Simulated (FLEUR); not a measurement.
System: Ni.

Input

```
<?xml version="1.0" encoding="UTF-8" standalone="no"?>
<fleurInput fleurInputVersion="0.39">
   <comment>
      Ni                                                                                                  
   </comment>
   <calculationSetup>
      <cutoffs Kmax="5.0" Gmax="25.0" GmaxXC="25.0" numbands="0"/>
      <scfLoop itmax="60" minDistance="0.00001" maxIterBroyd="15" imix="Anderson" alpha="0.05" precondParam="0.0" spinf="2.0" sdNocoIR="T"/>
      <coreElectrons ctail="T" frcor="F" kcrel="0" coretail_lmax="0"/>
      <xcFunctional name="pw91" relativisticCorrections="F"/>
      <magnetism jspins="2"/>
      <soc l_soc="F" theta="0.0" phi="0.0" spav="F"/>
      <expertModes spex="0" secvar="F"/>
      <geometryOptimization l_f="F" forcealpha="1.0" forcemix="BFGS" epsdisp="0.00001" epsforce="0.00001"/>
      <ldaU l_linMix="F" mixParam="0.05" spinf="1.0"/>
   </calculationSetup>
   <cell>
      <bzIntegration valenceElectrons="18.0" mode="hist" fermiSmearingEnergy="0.00734986">
         <kPointListSelection listName="default-1"/>
         <!-- k-points included here -->
         <xi:include xmlns:xi="http://www.w3.org/2001/XInclude" href="kpts.xml"> </xi:include>
      </bzIntegration>
      <!-- symmetry operations included here -->
      <xi:include xmlns:xi="http://www.w3.org/2001/XInclude" href="sym.xml"> </xi:include>
      <bulkLattice scale="1.0">
         <bravaisMatrix>
            <row-1>   -2.6148432726721675     2.6148432726721675     2.6148432726721675</row-1>
            <row-2>    2.6148432726721675    -2.6148432726721675     2.6148432726721675</row-2>
            <row-3>    2.6148432726721675     2.6148432726721675    -2.6148432726721675</row-3>
         </bravaisMatrix>
      </bulkLattice>
   </cell>
   <atomSpecies>
      <species name="Nickel (Ni1.000" element="Ni" atomicNumber="28">
         <mtSphere radius="2.1" gridPoints="695" logIncrement="0.018"/>
         <atomicCutoffs lmax="11" lnonsphr="8"/>
         <electronConfig flipSpins="F">
            <coreConfig>(1s1/2) (2s1/2) (2p1/2) (2p3/2)</coreConfig>
            <valenceConfig>(3s1/2) (3p1/2) (3p3/2) (4s1/2) (3d3/2) (3d5/2)</valenceConfig>
            <stateOccupation state="(3d3/2)" spinUp="1.6" spinDown="1.6"/>
            <stateOccupation state="(3d5/2)" spinUp="2.9" spinDown="1.9"/>
         </electronConfig>
         <energyParameters s="4" p="4" d="3" f="4"/>
         <lo type="SCLO" l="0" n="3" eDeriv="0"/>
         <lo type="SCLO" l="1" n="3" eDeriv="0"/>
         <lo type="SCLO" l="1" n="3" eDeriv="1"/>
         <lo type="SCLO" l="2" n="3" eDeriv="2"/>
         <lo type="SCLO" l="3" n="4" eDeriv="2"/>
      </species>
   </atomSpecies>
   <atomGroups>
      <atomGroup species="Nickel (Ni1.000">
         <relPos label="                   1">.0000000000 .0000000000 .0000000000</relPos>
         <force calculate="T" relaxXYZ="TTT"/>
      </atomGroup>
   </atomGroups>
   <output dos="F" band="F" slice="F">
      <checks vchk="F" cdinf="F"/>
      <bandDOS minEnergy="-.5*Htr" maxEnergy="0.5*Htr" sigma="0.015" storeEVData="T"/>
      <vacuumDOS vacdos="F" integ="F" star="F" nstars="0" locx1="0.0" locy1="0.0" locx2="0.0" locy2="0.0" nstm="0" tworkf="0.0"/>
      <unfoldingBand unfoldBand="F" supercellX="1" supercellY="1" supercellZ="1"/>
      <plotting iplot="0" polar="F">
         <plot TwoD="T" vec1="  1.0  0.0  0.0" vec2="  0.0  1.0  0.0" vec3="  0.0  0.0  1.0" zero="  0.0  0.0  0.0" file="plot"/>
      </plotting>
      <chargeDensitySlicing numkpt="0" minEigenval="0.0" maxEigenval="0.0" nnne="0" pallst="F"/>
      <specialOutput eonly="F"/>
      <moessbauerParams electricFieldGradient="T" isomerShift="T" coreHyperfine="T" valenceHyperfine="T"/>
      <magneticCircularDichroism mcd="F" energyLo="-10.0" energyUp="0.0"/>
   </output>
  <!-- We include the file relax.xml here to enable relaxations (see documentation) -->
  <xi:include xmlns:xi="http://www.w3.org/2001/XInclude" href="relax.xml"> <xi:fallback/> </xi:include>
</fleurInput>
```

Run with:

```sh
inpgen -f crystal.txt -profile precise; fleur_MPI
```

Below, planes, directions and counts refer to the conventional cell (a = 2.77 Å, b = 2.77 Å, c = 2.77 Å, α = 90.00°, β = 90.00°, γ = 90.00°).

Space group Im-3m; a structure from a database of computed crystals, not necessarily the ambient phase; spin-polarised.

All numbers below come from Kohn-Sham DFT of a periodic cell, PW91, all-electron (FLEUR MaX-R8.1 (later development tree)).

Predict the electron density between the atoms.

Answer. Ni–Ni (2.40 Å): ρ at the midpoint is about 0.36 e/Å³.

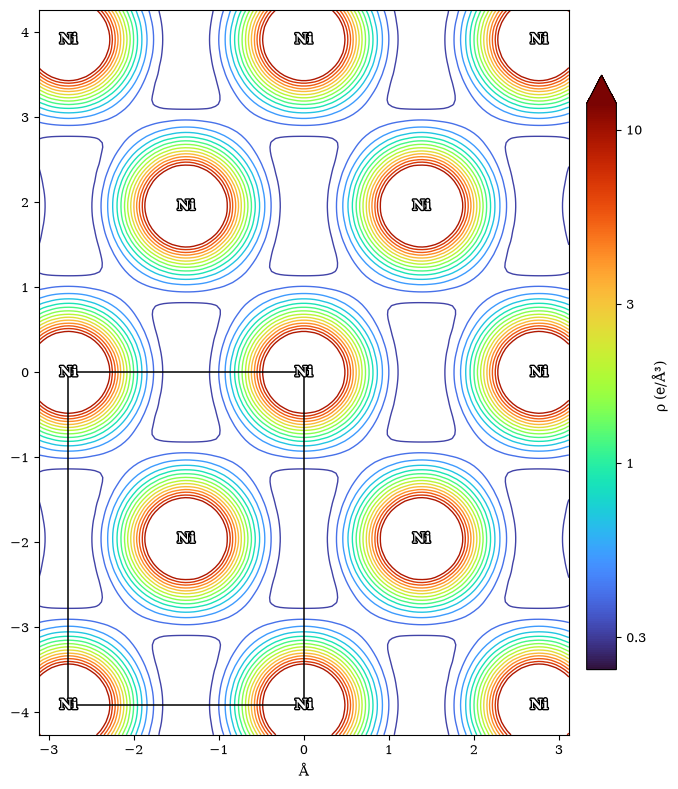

Computed electron density on the (011̄) plane of the conventional cell. 

The calculation treats all electrons.

Cost: the PW91 single point behind this needed 95 s of wall time on one thread of Arm Neoverse V1. The host was shared, so the time is rough.
